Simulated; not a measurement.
# BSiH5 (singlet): correlated methods under varied settings at distance B1–H4 along a hydrogen transfer = 1.194 Å

What do other methods and options give for BSiH5 (singlet) at this geometry, and how long do they take?

Method: the settings change from run to run; program: unnamed code, Gaussian basis.

6 further runs of the same task are left out: 1 for a mislabelled method, 4 that didn't finish, 1 set aside as unsound or not needed.

### Step 1. What is computed

The geometry derives from fragments relaxed apart (PBE0/def2-TZVP) and kept rigid, so it is no stationary point. A hydrogen atom is moved between rigid fragments.

7 atoms, charge 0, spin multiplicity 1.

Atoms are counted from 1 here; the program's logs count them from 0.

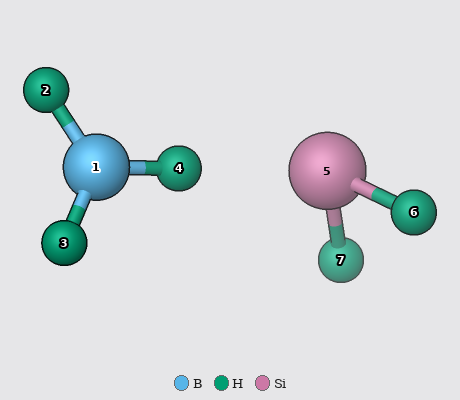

The structure; boron blue, hydrogen teal, silicon pink; atoms are numbered from 1 in the order of the file.

### Step 2. CISD/STO-3G

File in.yaml:

```yaml
crystal:
  periodic: [false, false, false]
  atoms:
    - {symbol: B, position_ang: [-2.323226, 0.040114, 0.000000]}
    - {symbol: H, position_ang: [-2.919959, 1.073685, 0.000000]}
    - {symbol: H, position_ang: [-2.919959, -0.993457, 0.000000]}
    - {symbol: H, position_ang: [-1.129760, 0.040114, 0.000000]}
    - {symbol: Si, position_ang: [1.026774, 0.040114, 0.000000]}
    - {symbol: H, position_ang: [1.638955, -0.834170, 1.090012]}
    - {symbol: H, position_ang: [1.638955, -0.834170, -1.090012]}
basis:
  gaussian: {orbitals: STO-3G}
correlation: {active_space: {ras: {orbitals: [6, 0, 7], electrons: 12, max_holes: 2, max_particles: 2}, fixed_orbitals: true}}
scf: {lower_state_search: light}
```

On the command line:

```sh
$ dft run in.yaml --threads 1 --pin off --events-out ev --progress --plain --max-ram 2393MiB
```

Log:

```text
Functional definition: HF
  name "HF"
  cite "Fock, Z. Phys. 61, 126 (1930) doi:10.1007/BF01340294"
  parent pbe
  exchange = exact_x
  correlation = 0
221 factors; integrals over basis functions are off by at most 2.3e-5 eV
mean field evaluation 1: about -8508.6879 eV, gradient 1.3e1 eV
mean field evaluation 2: about -8508.7053 eV, gradient 1.3e1 eV
mean field evaluation 4: about -8509.5721 eV, gradient 4.5e-1 eV
mean field evaluation 8: about -8509.5726 eV, gradient 9.2e-7 eV
mean field -8509.57260484 eV, -312.7210252325 hartree, gradient 8.8e-7 eV, S^2 0.000000; 0 other end points of the search recorded, 0 dependent functions left out
reference -8509.57260484 eV, -312.7210252325 hartree; 12, 12 occupied and 7, 7 virtual orbitals, 221 factors
state -8512.32460739 eV, -312.8221594608 hartree
Total energy: -8512.32460739 eV, -312.8221594608 hartree
```

It took 0.24 s on 1 thread of Arm Neoverse V1, shared host.

From the report: 1,329 determinants.

### Step 3. BCCD on RHF/STO-3G

Changes to in.yaml since step 2:

```diff
@@ -12,3 +12,5 @@
   gaussian: {orbitals: STO-3G}
-correlation: {active_space: {ras: {orbitals: [6, 0, 7], electrons: 12, max_holes: 2, max_particles: 2}, fixed_orbitals: true}}
+magnetization: {spin_polarized: false}
+correlation: {method: bccd, electrons: outside_noble_gas, diis_vectors: 1}
 scf: {lower_state_search: light}
+output: {forces: true}
```

The command is unchanged.

Log:

```text
Functional definition: HF
  name "HF"
  cite "Fock, Z. Phys. 61, 126 (1930) doi:10.1007/BF01340294"
  parent pbe
  exchange = exact_x
  correlation = 0
221 factors; integrals over basis functions are off by at most 2.3e-5 eV
mean field evaluation 1: about -8508.6879 eV, gradient 1.3e1 eV
mean field evaluation 2: about -8508.7053 eV, gradient 1.3e1 eV
mean field evaluation 4: about -8509.5721 eV, gradient 4.5e-1 eV
mean field evaluation 8: about -8509.5726 eV, gradient 9.2e-7 eV
mean field evaluation 16: about -8509.5726 eV, gradient 8.8e-7 eV
mean field -8509.57260484 eV, -312.7210252325 hartree, gradient 8.8e-7 eV, S^2 0.000000; 0 other end points of the search recorded, 0 dependent functions left out; unrestricted orbitals would lower it
6 core orbitals not correlated: weight in the atoms' cores, before any rotation towards them, 1.000 or more for the frozen orbitals, at most 0.000 for the correlated occupied ones
reference -8509.57260484 eV, -312.7210252325 hartree; 6, 6 occupied and 7, 7 virtual orbitals, 221 factors
second order -1.95427282 eV of doubles, -0.00000000 eV of singles
cycle   1  -2.57396975 eV  change   -6.2e-1 eV  update   6.8e-2
cycle   2  -2.92725064 eV  change   -3.5e-1 eV  update   2.9e-2
cycle   3  -2.93721522 eV  change   -1.0e-2 eV  update   6.4e-3
cycle   4  -2.93698472 eV  change    2.3e-4 eV  update   3.1e-3
cycle   5  -2.93440922 eV  change    2.6e-3 eV  update   9.3e-4
cycle   6  -2.93342702 eV  change    9.8e-4 eV  update   4.6e-4
cycle   7  -2.93301094 eV  change    4.2e-4 eV  update   2.6e-4
cycle   8  -2.93282299 eV  change    1.9e-4 eV  update   1.5e-4
cycle   9  -2.93276261 eV  change    6.0e-5 eV  update   9.0e-5
cycle  10  -2.93275985 eV  change    2.8e-6 eV  update   5.3e-5
cycle  11  -2.93276222 eV  change   -2.4e-6 eV  update   3.3e-5
cycle  12  -2.93276706 eV  change   -4.8e-6 eV  update   2.1e-5
cycle  13  -2.93277130 eV  change   -4.2e-6 eV  update   1.3e-5
cycle  14  -2.93277432 eV  change   -3.0e-6 eV  update   8.3e-6
cycle  15  -2.93277598 eV  change   -1.7e-6 eV  update   5.4e-6
cycle  16  -2.93277736 eV  change   -1.4e-6 eV  update   3.6e-6
the calculation of the forces begins
Total energy: -8512.50538221 eV, -312.8288028127 hartree
Atom 0 at    -2.323226     0.040114     0.000000 Å, force    -0.568887    -0.141821     0.000000 eV/Å
Atom 1 at    -2.919959     1.073685     0.000000 Å, force     0.175492    -0.257896    -0.000000 eV/Å
Atom 2 at    -2.919959    -0.993457     0.000000 Å, force     0.121512     0.252985    -0.000000 eV/Å
Atom 3 at    -1.129760     0.040114     0.000000 Å, force    -0.626780    -0.032419    -0.000000 eV/Å
Atom 4 at     1.026774     0.040114     0.000000 Å, force     1.789808    -0.262721    -0.000000 eV/Å
Atom 5 at     1.638955    -0.834170     1.090012 Å, force    -0.445573     0.220936    -0.523682 eV/Å
Atom 6 at     1.638955    -0.834170    -1.090012 Å, force    -0.445573     0.220936     0.523682 eV/Å
Dipole moment:    -0.075200     0.027622    -0.000000 e Å
```

Wall time 0.27 s (1 thread of Arm Neoverse V1, shared host).

From the report: correlation -2.9328 eV; largest double amplitude 0.11.

### Step 4. CCSD/STO-3G

Changes to in.yaml since step 3:

```diff
@@ -13,4 +13,4 @@
 magnetization: {spin_polarized: false}
-correlation: {method: bccd, electrons: outside_noble_gas, diis_vectors: 1}
+hamiltonian: {xc: {name: PBE}}
+correlation: {method: ccsd, electrons: outside_noble_gas, diis_vectors: 12}
 scf: {lower_state_search: light}
-output: {forces: true}
```

Launched as before.

Log:

```text
Functional definition: PBE
  name "PBE"
  cite "Perdew, Burke & Ernzerhof, Phys. Rev. Lett. 77, 3865 (1996) doi:10.1103/PhysRevLett.77.3865"
  parent pbe
  parameter kappa = 0.804
  parameter beta = 0.06672455060314922
  exchange = pbe_x(kappa = kappa, mu = beta*pi^2/3)
  correlation = pbe_c(beta = beta)
221 factors; integrals over basis functions are off by at most 2.3e-5 eV
mean field evaluation 1: about -8523.8558 eV, gradient 1.4e1 eV
mean field evaluation 2: about -8523.8020 eV, gradient 1.4e1 eV
mean field evaluation 4: about -8524.5514 eV, gradient 1.1e0 eV
mean field evaluation 8: about -8524.5572 eV, gradient 1.6e-2 eV
mean field evaluation 16: about -8492.6413 eV, gradient 4.3e1 eV
mean field -8524.55719582 eV, -313.2716987939 hartree, gradient 5.0e-6 eV, S^2 0.000000; 0 other end points of the search recorded, 0 dependent functions left out
6 core orbitals not correlated: weight in the atoms' cores, before any rotation towards them, 0.999 or more for the frozen orbitals, at most 0.000 for the correlated occupied ones
reference -8509.21981997 eV, -312.7080606277 hartree; 6, 6 occupied and 7, 7 virtual orbitals, 221 factors
second order -2.04143442 eV of doubles, -0.18713969 eV of singles
cycle   1  -2.83551407 eV  change   -6.1e-1 eV  update   6.7e-2
cycle   2  -3.16558194 eV  change   -3.3e-1 eV  update   2.8e-2
cycle   3  -3.17792599 eV  change   -1.2e-2 eV  update   6.4e-3
cycle   4  -3.17899517 eV  change   -1.1e-3 eV  update   2.9e-3
cycle   5  -3.17871912 eV  change    2.8e-4 eV  update   1.0e-3
cycle   6  -3.17839023 eV  change    3.3e-4 eV  update   3.7e-4
cycle   7  -3.17834161 eV  change    4.9e-5 eV  update   1.3e-4
cycle   8  -3.17836552 eV  change   -2.4e-5 eV  update   4.2e-5
cycle   9  -3.17837367 eV  change   -8.2e-6 eV  update   1.8e-5
cycle  10  -3.17836819 eV  change    5.5e-6 eV  update   8.4e-6
Total energy: -8512.39818817 eV, -312.8248635044 hartree
```

Run time: 0.69 s. Hardware: 1 thread of Arm Neoverse V1, shared host.

From the report: correlation -3.1784 eV; T1 0.019; largest double amplitude 0.11. The orbitals are Kohn-Sham ones, so correlation energy and T1 don't compare with those on Hartree-Fock orbitals.

### Step 5. CASSCF(4,3)/6-31G*

Changes to in.yaml since step 4:

```diff
@@ -11,6 +11,3 @@
 basis:
-  gaussian: {orbitals: STO-3G}
-magnetization: {spin_polarized: false}
-hamiltonian: {xc: {name: PBE}}
-correlation: {method: ccsd, electrons: outside_noble_gas, diis_vectors: 12}
-scf: {lower_state_search: light}
+  gaussian: {orbitals: "6-31G*"}
+correlation: {active_space: {window: {electrons: 4, orbitals: 3}}}
```

Same command.

Log:

```text
Functional definition: HF
  name "HF"
  cite "Fock, Z. Phys. 61, 126 (1930) doi:10.1007/BF01340294"
  parent pbe
  exchange = exact_x
  correlation = 0
464 factors; integrals over basis functions are off by at most 6.7e-4 eV
mean field evaluation 1: about -8608.0886 eV, gradient 1.3e1 eV
mean field evaluation 2: about -8608.0918 eV, gradient 1.3e1 eV
mean field evaluation 4: about -8608.9623 eV, gradient 6.3e-1 eV
mean field evaluation 8: about -8608.9651 eV, gradient 2.2e-4 eV
mean field -8608.96514406 eV, -316.3736336779 hartree, gradient 2.2e-6 eV, S^2 0.000000; 0 other end points of the search recorded, 0 dependent functions left out
reference -8608.96514406 eV, -316.3736336779 hartree; 12, 12 occupied and 32, 32 virtual orbitals, 464 factors
state -8609.41801867 eV, -316.3902765132 hartree
Total energy: -8609.41801867 eV, -316.3902765132 hartree
```

Run time: 1.8 s. Hardware: 1 thread of Arm Neoverse V1, shared host.

From the report: 9 determinants; active occupations 2.00, 1.94, 0.06.

### Step 6. MP2 on RHF/6-31++G**

Changes to in.yaml since step 5:

```diff
@@ -11,3 +11,6 @@
 basis:
-  gaussian: {orbitals: "6-31G*"}
-correlation: {active_space: {window: {electrons: 4, orbitals: 3}}}
+  gaussian: {orbitals: "6-31++G**"}
+magnetization: {spin_polarized: false}
+correlation: {method: mp2, electrons: outside_noble_gas}
+scf: {lower_state_search: off}
+output: {forces: true}
```

Same command.

Log:

```text
Functional definition: HF
  name "HF"
  cite "Fock, Z. Phys. 61, 126 (1930) doi:10.1007/BF01340294"
  parent pbe
  exchange = exact_x
  correlation = 0
these checks for a lower state are left out or cut short: starts, cluster_reference, orbital_swaps, neighbouring_geometries, increment
645 factors; integrals over basis functions are off by at most 1.4e-3 eV
mean field evaluation 1: about -8608.2659 eV, gradient 1.3e1 eV
mean field evaluation 2: about -8608.2696 eV, gradient 1.3e1 eV
mean field evaluation 4: about -8609.1671 eV, gradient 5.1e-1 eV
mean field evaluation 8: about -8609.1716 eV, gradient 2.3e-3 eV
mean field -8609.17156803 eV, -316.3812196191 hartree, gradient 3.7e-6 eV, S^2 0.000000; 0 other end points of the search recorded, 0 dependent functions left out; unrestricted orbitals would lower it
6 core orbitals not correlated: weight in the atoms' cores, before any rotation towards them, 1.000 or more for the frozen orbitals, at most 0.000 for the correlated occupied ones
reference -8609.17156803 eV, -316.3812196191 hartree; 6, 6 occupied and 60, 60 virtual orbitals, 645 factors
second order -4.93374740 eV of doubles, -0.00000000 eV of singles
the calculation of the forces begins
Total energy: -8614.10531544 eV, -316.5625314919 hartree
Atom 0 at    -2.323226     0.040114     0.000000 Å, force    -0.667223    -0.251928    -0.000000 eV/Å
Atom 1 at    -2.919959     1.073685     0.000000 Å, force     0.247193    -0.142982     0.000000 eV/Å
Atom 2 at    -2.919959    -0.993457     0.000000 Å, force     0.111247     0.163815     0.000000 eV/Å
Atom 3 at    -1.129760     0.040114     0.000000 Å, force    -0.386180    -0.069810     0.000000 eV/Å
Atom 4 at     1.026774     0.040114     0.000000 Å, force     1.492512     0.422575    -0.000000 eV/Å
Atom 5 at     1.638955    -0.834170     1.090012 Å, force    -0.398775    -0.060835    -0.069305 eV/Å
Atom 6 at     1.638955    -0.834170    -1.090012 Å, force    -0.398775    -0.060835     0.069305 eV/Å
Dipole moment:    -0.226449    -0.036466     0.000000 e Å
Checks for a lower state left out: starts, cluster_reference, orbital_swaps, neighbouring_geometries, increment
```

It took 0.96 s on 1 thread of Arm Neoverse V1, shared host.

(Part 1 of 2 ends here.)
